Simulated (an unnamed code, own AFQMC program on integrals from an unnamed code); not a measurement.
# CH4Ge (singlet): quantum Monte Carlo beside coupled cluster at scale of all distances = 1.000, 6-31G, part 2 of 3

unnamed code, Gaussian basis, and an in-house AFQMC program on its integrals; all values are calculated; 6-31G, frozen cores.

### 14 Free-projection AFQMC, CISD trial on RHF (settings varied)

It reads the integrals that the CCSD(T) run on this determinant wrote.

Launch:

```console
afqmc ham --method free --trial cisd --walkers 100 --time-step 0.02 --max-blocks 60 --target-error 0.00084 --factor-cut 1e-05 --seed 1662 --times 0.0,0.5,1.0,2.0,3.0,4.0 --taylor-order 8
```

What it wrote:

```text
orbitals 31  electrons 6 6  factors 264 of 505
reference energy -2115.02297290 Eh
CCSD correlation -0.15799675 Eh in 13 cycles, weight of the determinant in the CISD state 0.8835
repeat  energy at the last time / Eh  error
    10  -2115.185214  0.000676
    20  -2115.185788  0.000457
    30  -2115.185605  0.000381
time / (1/Eh)  energy / Eh  error  mean overlap
  0.00  -2115.181163  0.000371  1.1315
  0.50  -2115.184061  0.000225  1.1352
  1.00  -2115.184701  0.000221  1.1522
  2.00  -2115.185541  0.000366  1.1433
  3.00  -2115.184866  0.000359  1.1973
  4.00  -2115.185614  0.000369  1.1947
energy -2115.185614 +/- 0.000369 Eh
```

Energy -57557.1327 ± 0.0100 eV. Caveats: remainder of the start not in the error.

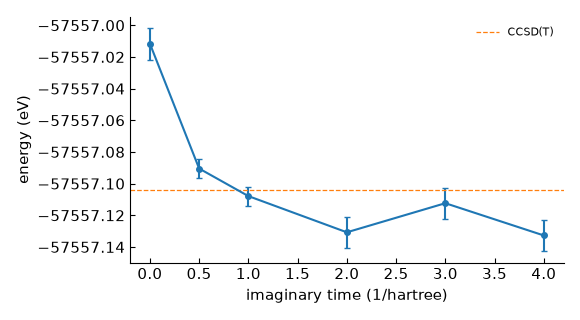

Energy against projection time, with error bars.

### 15 Phaseless AFQMC, first-order trial on RHF (settings varied)

It reads the integrals that the CCSD(T) run on this determinant wrote.

Launch:

```console
afqmc ham --method phaseless --trial mp1 --walkers 2 --populations 1 --least-time 40 --time-step 0.01 --steps-per-block 25 --equilibration-blocks 40 --max-blocks 240 --target-error 0.00084 --factor-cut 1e-06 --seed 4590 --taylor-order 8
```

What it wrote:

```text
orbitals 31  electrons 6 6  factors 307 of 505
reference energy -2115.02297290 Eh
CCSD correlation -0.15799679 Eh in 13 cycles, weight of the determinant in the CISD state 0.8835
energy of the start -2115.142864 Eh
 block  time / (1/Eh)  mean weight  energy / Eh
     1     0.250  0.9926  -2115.151457
     2     0.500  1.0053  -2115.153848
     3     0.750  1.0058  -2115.153127
     4     1.000  1.0154  -2115.157478
     5     1.250  1.0021  -2115.156385
     6     1.500  1.0110  -2115.164903
     7     1.750  0.9842  -2115.189181
     8     2.000  1.0198  -2115.179341
     9     2.250  1.0000  -2115.174958
    10     2.500  0.9976  -2115.174040
    15     3.750  1.0188  -2115.168309
    22     5.500  1.0055  -2115.166013
    29     7.250  0.9855  -2115.183187
    36     9.000  1.0116  -2115.180577
    43    10.750  1.0015  -2115.171810
    50    12.500  0.9991  -2115.153039
    57    14.250  1.0150  -2115.158705
    64    16.000  0.9760  -2115.167336
    71    17.750  1.0123  -2115.157823
    78    19.500  1.0105  -2115.191902
    85    21.250  0.9973  -2115.164550
    92    23.000  1.0109  -2115.214477
    99    24.750  0.9804  -2115.158936
   106    26.500  1.0041  -2115.196600
   113    28.250  1.0050  -2115.247853
   120    30.000  0.9930  -2115.170914
   127    31.750  1.0066  -2115.172172
   134    33.500  1.0045  -2115.188798
   141    35.250  1.0079  -2115.240804
   148    37.000  0.9874  -2115.188363
   155    38.750  1.0095  -2115.158382
   162    40.500  1.0177  -2115.135758
   169    42.250  0.9834  -2115.180491
   176    44.000  0.9970  -2115.170068
   183    45.750  1.0089  -2115.158328
   190    47.500  1.0031  -2115.199690
   197    49.250  1.0003  -2115.168291
   204    51.000  1.0002  -2115.187718
   211    52.750  0.9802  -2115.186277
   218    54.500  1.0049  -2115.165018
   225    56.250  0.9910  -2115.179553
   232    58.000  1.0144  -2115.161874
   239    59.750  1.0186  -2115.216952
   246    61.500  0.9922  -2115.156479
   253    63.250  1.0231  -2115.206693
   260    65.000  0.9909  -2115.148056
   267    66.750  1.0030  -2115.203003
   274    68.500  0.9957  -2115.195918
blocks merged  error / Eh  count
     1  0.001550  240
     2  0.002003  120
     4  0.002468  60
     8  0.003088  30
    16  0.004030  15
energy -2115.177807 +/- 0.003088 Eh
```

Energy -57556.9203 ± 0.0840 eV. The run doesn't count as converged. Caveats: constraint bias not in the error; error not settled; error above the target. The error still grows with block length (0.0672 to 0.1097 eV), so the bar may be too small.

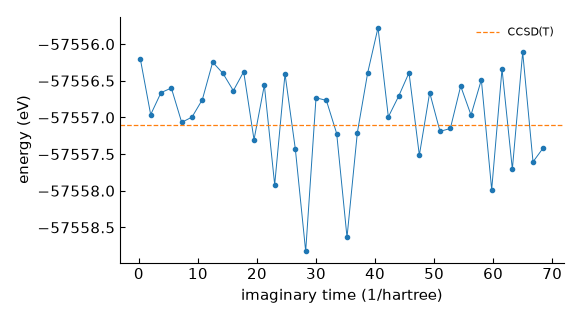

Block energies along the walk.

### 16 UHF

Input file in.yaml:

```yaml
crystal:
  periodic: [false, false, false]
  atoms:
    - {symbol: Ge, position_ang: [0.000000, 0.014339, 0.274342]}
    - {symbol: C, position_ang: [0.000000, -0.148650, -1.681807]}
    - {symbol: H, position_ang: [0.000002, 1.406130, 0.943111]}
    - {symbol: H, position_ang: [1.247538, -0.768698, 0.724686]}
    - {symbol: H, position_ang: [-1.247540, -0.768695, 0.724686]}
    - {symbol: H, position_ang: [0.000001, 0.869212, -2.123146]}
basis:
  gaussian: {orbitals: 6-31G}
magnetization: {spin_polarized: true, initial_magnetization: 0}
hamiltonian: {xc: hf}
output: {orbitals: {seedname: orbitals}}
```

Launch:

```console
dft run in.yaml --threads 1 --pin off --events-out ev --progress --plain --max-ram 1382MiB
```

What it wrote, shortened:

```text
Functional definition: HF
  name "HF"
  cite "Fock, Z. Phys. 61, 126 (1930) doi:10.1007/BF01340294"
  parent pbe
[...]
505 factors; integrals over basis functions are off by at most 4.1e-4 eV
[...]
mean field -57553.35634837 eV, -2115.0468347364 hartree, gradient 4.9e-5 eV, S^2 0.809171; 4 other end points of the search recorded, 0 dependent functions left out
reference -57553.35634837 eV, -2115.0468347364 hartree; 21, 21 occupied and 25, 25 virtual orbitals, 505 factors
Total energy: -57553.35634837 eV, -2115.0468347364 hartree
```

It took 1.1 s on 1 thread of Intel Xeon Platinum 8488C (Sapphire Rapids), shared host.

From the report: ⟨S²⟩ of the determinant 0.809 (pure singlet: 0.00). The determinant is far from a pure spin state, so its energy mixes those of several spin states (harmless only where they are near-degenerate, as at dissociation).

### 17 CCSD(T) on UHF

in.yaml, as its differences from that of step 16:

```diff
@@ -12,3 +12,2 @@
 magnetization: {spin_polarized: true, initial_magnetization: 0}
-hamiltonian: {xc: hf}
-output: {orbitals: {seedname: orbitals}}
+correlation: {method: ccsd_t, electrons: outside_noble_gas, hamiltonian_folder: ham}
```

Launched as before.

What it wrote, shortened:

```text
Functional definition: HF
  name "HF"
  cite "Fock, Z. Phys. 61, 126 (1930) doi:10.1007/BF01340294"
  parent pbe
[...]
505 factors; integrals over basis functions are off by at most 4.1e-4 eV
[...]
mean field -57553.35634837 eV, -2115.0468347364 hartree, gradient 2.8e-6 eV, S^2 0.809168; 9 other end points of the search recorded, 0 dependent functions left out
determinant -57553.35634837 eV, -2115.0468347364 hartree, with singles and doubles -57557.34302266 eV, -2115.1933423144 hartree
[...]
second order -3.00540357 eV of doubles, -0.00000000 eV of singles
cycle   1  -4.13491444 eV  change    2.4e-6 eV  update   3.8e-6
[...]
cycle   4  -4.13490925 eV  change    4.4e-7 eV  update   1.0e-6
perturbative correction -0.24142056 eV, -0.0088720421 hartree
WARN: the results are in doubt because among natural orbitals full CI differs from the method by +0.881 eV
Total energy: -57557.73267818 eV, -2115.2076618907 hartree
In doubt: among natural orbitals full CI differs from the method by +0.881 eV
```

Run time: 5 s. Hardware: 1 thread of Intel Xeon Platinum 8488C (Sapphire Rapids), shared host.

From the report: ⟨S²⟩ of the determinant 0.809 (pure singlet: 0.00); correlation -4.3763 eV; T1 0.071; largest double amplitude 0.35. The determinant is far from a pure spin state, so its energy mixes those of several spin states (harmless only where they are near-degenerate, as at dissociation). Mind the lines of doubt at the end of the log.

This run also writes the integrals to the folder ham.

### 18 CCSDT(Q) on UHF

in.yaml, as its differences from that of step 17:

```diff
@@ -12,2 +12,2 @@
 magnetization: {spin_polarized: true, initial_magnetization: 0}
-correlation: {method: ccsd_t, electrons: outside_noble_gas, hamiltonian_folder: ham}
+correlation: {method: ccsdt_q, electrons: outside_noble_gas}
```

Launched as before.

What it wrote, shortened:

```text
Functional definition: HF
  name "HF"
  cite "Fock, Z. Phys. 61, 126 (1930) doi:10.1007/BF01340294"
  parent pbe
[...]
913 factors; integrals over basis functions are off by at most 6.5e-8 eV
[...]
mean field -57553.35684304 eV, -2115.0468529151 hartree, gradient 1.3e-6 eV, S^2 0.809179; 9 other end points of the search recorded, 0 dependent functions left out
determinant -57553.35684304 eV, -2115.0468529151 hartree, with singles and doubles -57557.34355250 eV, -2115.1933617857 hartree
[...]
perturbative correction -0.00865969 eV, -0.0003182379 hartree
the amplitudes ended above the screening CCSD energy; trying again from the screening CCSD amplitudes
[...]
cycle  27  -4.50274391 eV  change   -3.0e-7 eV  update   5.6e-7
perturbative correction -0.02383519 eV, -0.0008759271 hartree
another start ended 0.730 eV higher
WARN: the results are in doubt because among natural orbitals full CI differs from the method by +0.932 eV
Total energy: -57557.88342213 eV, -2115.2132016287 hartree
In doubt: among natural orbitals full CI differs from the method by +0.932 eV
```

Run time: 39 s. Hardware: 1 thread of Intel Xeon Platinum 8488C (Sapphire Rapids), shared host; peak memory 0.28 GiB.

From the report: ⟨S²⟩ of the determinant 0.809 (pure singlet: 0.00); correlation -4.5266 eV; T1 0.141; largest double amplitude 0.86. The determinant is far from a pure spin state, so its energy mixes those of several spin states (harmless only where they are near-degenerate, as at dissociation). The program marks this result as in doubt; its last lines say why.

### 19 Phaseless AFQMC, CISD trial on UHF

It reads the integrals that the CCSD(T) run on this determinant wrote.

Launch:

```console
afqmc ham --method phaseless --trial cisd --walkers 90 --populations 1 --least-time 40 --time-step 0.005 --steps-per-block 50 --equilibration-blocks 28 --max-blocks 300 --target-error 0.00042 --factor-cut 1e-05 --start spin_pure --seed 3505 --release-times 0.24,0.51,0.99,1.62,2.4 --release-step 0.03 --release-every 4 --taylor-order 6
```

What it wrote:

```text
orbitals 31  electrons 6 6  factors 264 of 505
reference energy -2115.04683474 Eh
CCSD correlation -0.15195488 Eh in 19 cycles, weight of the determinant in the CISD state 0.6930
energy of the start -2115.299869 Eh
 block  time / (1/Eh)  mean weight  energy / Eh
     1     0.250  0.9992  -2115.257042
     2     0.500  1.0001  -2115.231178
     3     0.750  0.9999  -2115.218539
     4     1.000  0.9995  -2115.213819
     5     1.250  1.0002  -2115.207391
     6     1.500  0.9995  -2115.208407
     7     1.750  1.0011  -2115.208923
     8     2.000  1.0004  -2115.210593
     9     2.250  1.0000  -2115.200035
    10     2.500  0.9999  -2115.188497
    17     4.250  0.9995  -2115.191869
    25     6.250  1.0003  -2115.184071
    33     8.250  0.9993  -2115.176099
    41    10.250  0.9999  -2115.184606
    49    12.250  1.0007  -2115.186391
    57    14.250  1.0002  -2115.187483
    65    16.250  1.0001  -2115.178187
    73    18.250  1.0007  -2115.184624
    81    20.250  0.9991  -2115.172646
    89    22.250  1.0003  -2115.189810
    97    24.250  0.9996  -2115.181765
   105    26.250  0.9999  -2115.184298
   113    28.250  1.0001  -2115.187823
   121    30.250  0.9998  -2115.194872
   129    32.250  1.0014  -2115.194431
   137    34.250  1.0011  -2115.165816
   145    36.250  1.0011  -2115.200919
   153    38.250  0.9999  -2115.183381
   161    40.250  0.9998  -2115.185026
   169    42.250  1.0004  -2115.176907
   177    44.250  1.0001  -2115.189725
   185    46.250  0.9991  -2115.171958
   193    48.250  1.0022  -2115.179530
   201    50.250  0.9995  -2115.187932
   209    52.250  0.9980  -2115.181455
   217    54.250  1.0019  -2115.197789
   225    56.250  1.0005  -2115.185549
   233    58.250  1.0010  -2115.184326
   241    60.250  0.9989  -2115.172655
   249    62.250  1.0032  -2115.188121
   257    64.250  0.9997  -2115.188950
   265    66.250  1.0002  -2115.176589
   273    68.250  1.0005  -2115.183782
   281    70.250  1.0012  -2115.185742
   289    72.250  0.9987  -2115.192244
   297    74.250  0.9993  -2115.177044
   305    76.250  1.0003  -2115.181506
   313    78.250  1.0018  -2115.177160
   321    80.250  0.9989  -2115.182003
blocks merged  error / Eh  count
     1  0.000427  300
     2  0.000550  150
     4  0.000686  75
     8  0.000786  37
    16  0.000865  18
    32  0.000803  9
released: time / (1/Eh)  energy / Eh  error  mean overlap
  0.24  -2115.183540  0.000926  0.9983
  0.51  -2115.184239  0.000841  1.0003
  0.99  -2115.183843  0.001112  1.0000
  1.62  -2115.182184  0.001472  0.9999
  2.40  -2115.182349  0.001172  1.0018
energy -2115.183563 +/- 0.000865 Eh
```

Hardware: 1 thread of Intel Xeon Platinum 8488C (Sapphire Rapids), shared host.

Energy -57557.0769 ± 0.0235 eV. Caveats: constraint bias not in the error; error above the target; large difference.

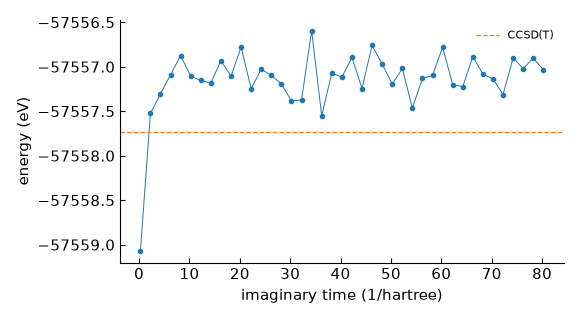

Block energies along the walk.

### 20 Phaseless AFQMC, single-determinant trial on UHF

It reads the integrals that the CCSD(T) run on this determinant wrote.

Launch:

```console
afqmc ham --method phaseless --trial hf --walkers 180 --populations 1 --least-time 40 --time-step 0.005 --steps-per-block 20 --equilibration-blocks 112 --max-blocks 600 --target-error 0.00126 --factor-cut 1e-05 --start spin_pure --seed 2537 --taylor-order 6
```

What it wrote:

```text
orbitals 31  electrons 6 6  factors 264 of 505
reference energy -2115.04683474 Eh
CCSD correlation -0.15195488 Eh in 19 cycles, weight of the determinant in the CISD state 0.6930
energy of the start -2115.039236 Eh
 block  time / (1/Eh)  mean weight  energy / Eh
     1     0.100  1.0004  -2115.063259
     2     0.200  1.0009  -2115.081080
     3     0.300  1.0007  -2115.097991
     4     0.400  1.0003  -2115.107048
     5     0.500  1.0000  -2115.115501
     6     0.600  1.0013  -2115.131625
     7     0.700  0.9994  -2115.135149
     8     0.800  1.0003  -2115.141479
     9     0.900  0.9999  -2115.141504
    10     1.000  1.0002  -2115.149220
    13     1.300  1.0008  -2115.168311
    25     2.500  1.0000  -2115.177119
    37     3.700  1.0000  -2115.211818
    49     4.900  1.0001  -2115.175697
    61     6.100  1.0003  -2115.183844
    73     7.300  0.9996  -2115.164591
    85     8.500  1.0006  -2115.199979
    97     9.700  0.9955  -2115.194367
   109    10.900  1.0019  -2115.188306
   121    12.100  1.0005  -2115.168845
   133    13.300  1.0001  -2115.177462
   145    14.500  1.0012  -2115.179423
   157    15.700  0.9997  -2115.200977
   169    16.900  0.9991  -2115.180642
   181    18.100  1.0009  -2115.169349
   193    19.300  1.0004  -2115.176003
   205    20.500  1.0005  -2115.180297
   217    21.700  0.9987  -2115.172884
   229    22.900  1.0001  -2115.185912
   241    24.100  0.9998  -2115.206415
   253    25.300  1.0005  -2115.194912
   265    26.500  1.0013  -2115.180887
   277    27.700  0.9998  -2115.176570
   289    28.900  1.0004  -2115.168521
   301    30.100  0.9990  -2115.177436
   313    31.300  1.0004  -2115.186030
   325    32.500  0.9995  -2115.181933
   337    33.700  0.9987  -2115.173670
   349    34.900  1.0006  -2115.170250
   361    36.100  1.0002  -2115.173893
   373    37.300  1.0007  -2115.186159
   385    38.500  0.9984  -2115.167179
   397    39.700  1.0013  -2115.189278
   409    40.900  0.9997  -2115.184544
   421    42.100  0.9992  -2115.195242
   433    43.300  1.0003  -2115.181213
   445    44.500  1.0011  -2115.187581
   457    45.700  0.9993  -2115.168469
   469    46.900  1.0011  -2115.174040
   481    48.100  1.0007  -2115.181721
   493    49.300  1.0000  -2115.175917
   505    50.500  1.0011  -2115.179789
blocks merged  error / Eh  count
     1  0.000457  400
     2  0.000606  200
     4  0.000775  100
     8  0.000976  50
    16  0.001127  25
    32  0.001322  12
energy -2115.180118 +/- 0.001127 Eh
```

Hardware: 1 thread of Intel Xeon Platinum 8488C (Sapphire Rapids), shared host.

Energy -57556.9832 ± 0.0307 eV. Caveats: constraint bias not in the error; large difference.

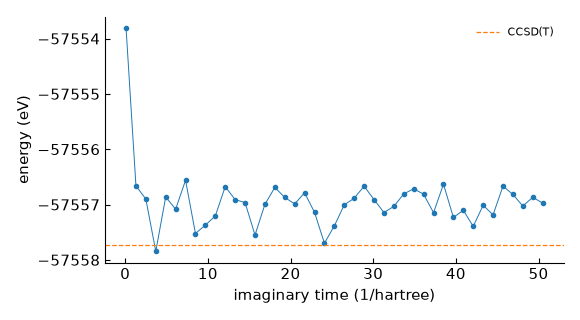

Block energies along the walk.

### 21 Free-projection AFQMC, CISD trial on UHF

It reads the integrals that the CCSD(T) run on this determinant wrote.

Launch:

```console
afqmc ham --method free --trial cisd --walkers 90 --time-step 0.03 --max-blocks 80 --target-error 0.00042 --factor-cut 1e-05 --seed 5593 --times 0,0.21,0.42,0.81,1.2,1.8,2.4,3 --taylor-order 8
```

What it wrote:

```text
orbitals 31  electrons 6 6  factors 264 of 505
reference energy -2115.04683474 Eh
CCSD correlation -0.15195488 Eh in 19 cycles, weight of the determinant in the CISD state 0.6930
repeat  energy at the last time / Eh  error
    10  -2115.205877  0.001362
    20  -2115.207385  0.001008
    30  -2115.208144  0.000819
    40  -2115.208434  0.000640
    50  -2115.207663  0.000557
    60  -2115.208218  0.000545
    70  -2115.208257  0.000501
    80  -2115.208193  0.000475
time / (1/Eh)  energy / Eh  error  mean overlap
  0.00  -2115.199011  0.000256  1.4464
  0.21  -2115.202216  0.000255  1.4437
  0.42  -2115.203937  0.000274  1.4430
  0.81  -2115.205400  0.000301  1.4569
  1.20  -2115.206229  0.000316  1.4691
  1.80  -2115.207445  0.000383  1.4768
  2.40  -2115.208114  0.000428  1.4853
  3.00  -2115.208193  0.000475  1.5090
energy -2115.208193 +/- 0.000475 Eh
```

Energy -57557.7471 ± 0.0129 eV. Caveats: remainder of the start not in the error; start is not spin pure; large difference.

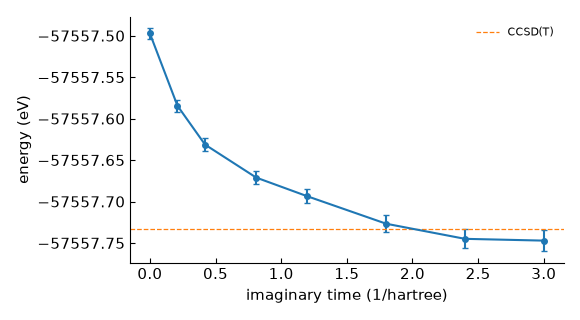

Energy against projection time, with error bars.

### 22 Free-projection AFQMC, CISD trial on UHF (settings varied)

It reads the integrals that the CCSD(T) run on this determinant wrote.

Launch:

```console
afqmc ham --method free --trial cisd --walkers 200 --time-step 0.05 --max-blocks 120 --target-error 0.00084 --factor-cut 1e-05 --seed 8587 --times 0.0,0.5,1.0,2.0,3.0,4.0 --taylor-order 6
```

What it wrote:

```text
orbitals 31  electrons 6 6  factors 264 of 505
reference energy -2115.04683474 Eh
CCSD correlation -0.15195488 Eh in 19 cycles, weight of the determinant in the CISD state 0.6930
repeat  energy at the last time / Eh  error
    10  -2115.208559  0.000913
    20  -2115.207892  0.000793
    30  -2115.208164  0.000615
time / (1/Eh)  energy / Eh  error  mean overlap
  0.00  -2115.198823  0.000310  1.4429
  0.50  -2115.203738  0.000313  1.4513
  1.00  -2115.206041  0.000308  1.4603
  2.00  -2115.207630  0.000446  1.4808
  3.00  -2115.208441  0.000514  1.5061
  4.00  -2115.208188  0.000598  1.5207
energy -2115.208188 +/- 0.000598 Eh
```

Energy -57557.7470 ± 0.0163 eV. Caveats: remainder of the start not in the error; start is not spin pure; large difference.

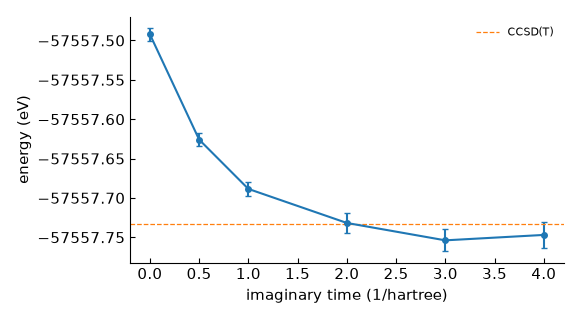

Energy against projection time, with error bars.

### 23 Free-projection AFQMC, CISD trial on UHF (settings varied)

It reads the integrals that the CCSD(T) run on this determinant wrote.

Launch:

```console
afqmc ham --method free --trial cisd --walkers 100 --time-step 0.02 --max-blocks 60 --target-error 0.00084 --factor-cut 1e-05 --seed 1662 --times 0.0,0.5,1.0,2.0,3.0,4.0 --taylor-order 8
```

What it wrote:

```text
orbitals 31  electrons 6 6  factors 264 of 505
reference energy -2115.04683474 Eh
CCSD correlation -0.15195488 Eh in 19 cycles, weight of the determinant in the CISD state 0.6930
repeat  energy at the last time / Eh  error
    10  -2115.207902  0.001396
    20  -2115.208899  0.001012
    30  -2115.208484  0.000930
    40  -2115.208443  0.000819
time / (1/Eh)  energy / Eh  error  mean overlap
  0.00  -2115.199240  0.000294  1.4383
  0.50  -2115.204784  0.000422  1.4309
  1.00  -2115.206307  0.000370  1.4514
  2.00  -2115.207385  0.000463  1.4889
  3.00  -2115.207768  0.000572  1.5116
  4.00  -2115.208458  0.000802  1.4885
energy -2115.208458 +/- 0.000802 Eh
```

Energy -57557.7543 ± 0.0218 eV. Caveats: remainder of the start not in the error; start is not spin pure; large difference.

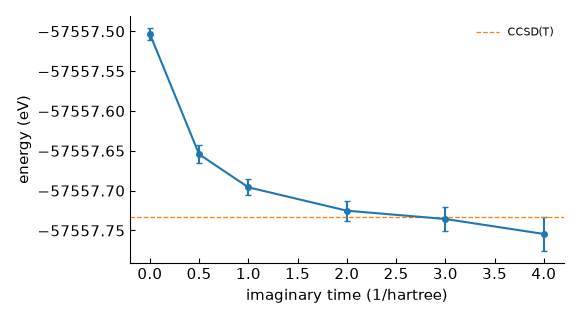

Energy against projection time, with error bars.

(Continued in part 3 of 3.)
